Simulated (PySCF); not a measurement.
**revPBE/def2-TZVPPD run of SiO (SMILES O=[Si])**

What is the vertical singlet–triplet gap of SiO at revPBE/def2-TZVPPD? The job is set up through a Python script.

Program for the calculation: PySCF 2.14.0.

5 further runs of the same task are left out: 5 set aside as unsound or not needed.

### Step 1. The molecule

The species is SiO (2 atoms), meant as a singlet with charge 0. As SMILES, `O=[Si]`. Geometry: relaxed at PBE0-D4/def2-TZVP.

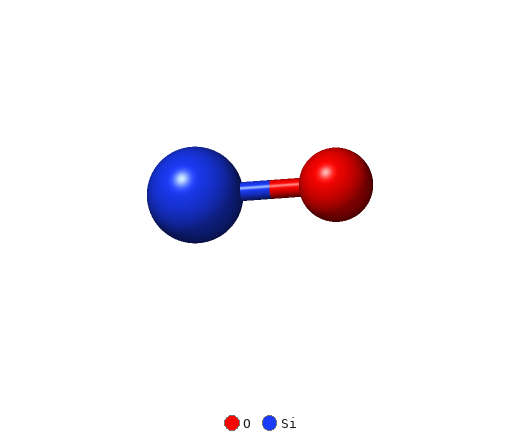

The structure, seen from a chosen angle (oxygen red, silicon blue).

### Step 2. The energy at revPBE/def2-TZVPPD

calc.py

```python
# O=[Si]
from pyscf import gto, dft

system = gto.Mole()
system.atom = 'O -0.640700 0.231500 -0.324000; Si 0.640700 -0.231500 0.324000'
system.verbose = 3
system.max_memory = 1860
system.basis = 'def2-tzvppd'
system.charge = 0
system.build()

myscf = dft.RKS(system, xc='revpbe')
myscf.conv_tol = 1e-10
myscf.grids.level = 5
myscf.kernel()
if not myscf.converged:
    myscf = myscf.newton().run(myscf.mo_coeff, myscf.mo_occ)

e_tot = myscf.e_tot
print('E = %.10f Eh' % e_tot)
```

Launch:

```
$ OMP_NUM_THREADS=1 python calc.py
```

Standard output:

```text
converged SCF energy = -364.686555928259
E = -364.6865559283 Eh
```

Wall time 6.3 s (1 thread of Arm Neoverse V1, shared host); peak memory 0.4 GiB.

### Step 3. The triplet

input.py

```python
from pyscf import gto, dft

mol = gto.M(
    atom='O -0.640700 0.231500 -0.324000; Si 0.640700 -0.231500 0.324000',
    max_memory=1860,
    verbose=4,
    basis='def2-tzvppd',
    spin=2,
)

myscf = dft.UKS(mol)
myscf.xc = 'revpbe'
myscf.conv_tol = 1e-10
myscf.grids.level = 5
myscf.kernel()
if not myscf.converged:
    myscf = myscf.newton().run(myscf.mo_coeff, myscf.mo_occ)

energy = myscf.e_tot
print(f'total energy: {energy:.8f} hartree')
```

Launch:

```
$ OMP_NUM_THREADS=1 python input.py
```

Standard output:

```text
PySCF version 2.14.0

[INPUT] num. atoms = 2
[INPUT] num. electrons = 22
[INPUT] charge = 0
[INPUT] spin (= nelec alpha-beta = 2S) = 2
[INPUT] symmetry False subgroup None
[INPUT] Mole.unit = angstrom
[INPUT] Symbol           X                Y                Z      unit          X                Y                Z       unit  Magmom
[INPUT]  1 O     -0.640700000000   0.231500000000  -0.324000000000 AA   -1.210747528009   0.437471597837  -0.612271264359 Bohr   0.0
[INPUT]  2 Si     0.640700000000  -0.231500000000   0.324000000000 AA    1.210747528009  -0.437471597837   0.612271264359 Bohr   0.0

nuclear repulsion = 39.2833323697854
number of shells = 30
number of NR pGTOs = 124
number of NR cGTOs = 88
basis = def2-tzvppd
ecp = {}

******** <class 'pyscf.dft.uks.UKS'> ********
method = UKS
initial guess = minao
damping factor = 0
level_shift factor = 0
DIIS = <class 'pyscf.scf.diis.CDIIS'>
diis_start_cycle = 1
diis_space = 8
diis_damp = 0
SCF conv_tol = 1e-10
SCF conv_tol_grad = None
SCF max_cycles = 50
direct_scf = True
direct_scf_tol = 1e-13
number electrons alpha = 12  beta = 10
XC library pyscf.dft.libxc version 7.0.0
    S. Lehtola, C. Steigemann, M. J.T. Oliveira, and M. A.L. Marques.,  SoftwareX 7, 1–5 (2018)
XC functionals = revpbe
    Y. Zhang and W. Yang.,  Phys. Rev. Lett. 80, 890 (1998)
    J. P. Perdew, K. Burke, and M. Ernzerhof.,  Phys. Rev. Lett. 77, 3865 (1996)
    J. P. Perdew, K. Burke, and M. Ernzerhof.,  Phys. Rev. Lett. 78, 1396 (1997)
radial grids:
    Treutler-Ahlrichs [JCP 102, 346 (1995); DOI:10.1063/1.469408] (M4) radial grids

becke partition: Becke, JCP 88, 2547 (1988); DOI:10.1063/1.454033
pruning grids: <function nwchem_prune>
grids dens level: 5
symmetrized grids: False
atomic radii adjust function: <function treutler_atomic_radii_adjust>
small_rho_cutoff = 0
Set gradient conv threshold to 1e-05
tot grids = 86536
init E= -364.724770195989

[... the frontier-level lines of each cycle are left out ...]



cycle= 1 E= -364.240496198027  delta_E= 0.484  |g|= 0.817  |ddm|= 1.21


cycle= 2 E= -357.435170694953  delta_E= 6.81  |g|= 2.64  |ddm|= 8.93


cycle= 3 E= -364.514558700383  delta_E= -7.08  |g|= 0.188  |ddm|= 8.88


cycle= 4 E= -364.53257309553  delta_E= -0.018  |g|= 0.143  |ddm|= 0.397


cycle= 5 E= -364.54160657609  delta_E= -0.00903  |g|= 0.0671  |ddm|= 0.0883


cycle= 6 E= -364.543476518912  delta_E= -0.00187  |g|= 0.0236  |ddm|= 0.0303


cycle= 7 E= -364.543752779387  delta_E= -0.000276  |g|= 0.00335  |ddm|= 0.018


cycle= 8 E= -364.543757347834  delta_E= -4.57e-06  |g|= 0.000605  |ddm|= 0.00275


cycle= 9 E= -364.543757436468  delta_E= -8.86e-08  |g|= 0.000451  |ddm|= 0.000816


cycle= 10 E= -364.543757530344  delta_E= -9.39e-08  |g|= 0.000107  |ddm|= 0.000424


cycle= 11 E= -364.543757537019  delta_E= -6.67e-09  |g|= 1.45e-05  |ddm|= 0.000116


cycle= 12 E= -364.543757537314  delta_E= -2.95e-10  |g|= 9.88e-06  |ddm|= 3.63e-05


cycle= 13 E= -364.543757537371  delta_E= -5.7e-11  |g|= 1.34e-06  |ddm|= 1.39e-05


Extra cycle  E= -364.543757537355  delta_E= 1.57e-11  |g|= 6.36e-06  |ddm|= 5.63e-06
converged SCF energy = -364.543757537355  <S^2> = 2.0054947  2S+1 = 3.0036609
total energy: -364.54375754 hartree
```

Wall time 11 s (1 thread of Arm Neoverse V1, shared host); peak memory 0.41 GiB.

### Step 4. Summary of results

Level: revPBE/def2-TZVPPD.

```
                                        quantity          value
                           singlet: total energy  -364.68656 Eh
                          singlet: dipole moment         2.84 D
                            singlet: HOMO energy       -7.43 eV
                            singlet: LUMO energy       -2.82 eV
                          singlet: HOMO–LUMO gap        4.61 eV
                           triplet: total energy  -364.54376 Eh
                          triplet: dipole moment         2.25 D
     triplet: HOMO energy (highest over α and β)       -3.85 eV
                                   triplet: ⟨S²⟩          2.005
vertical energy of the triplet above the singlet       3.886 eV
```

At this shape the triplet lies 3.89 eV (90 kcal/mol) above the singlet.
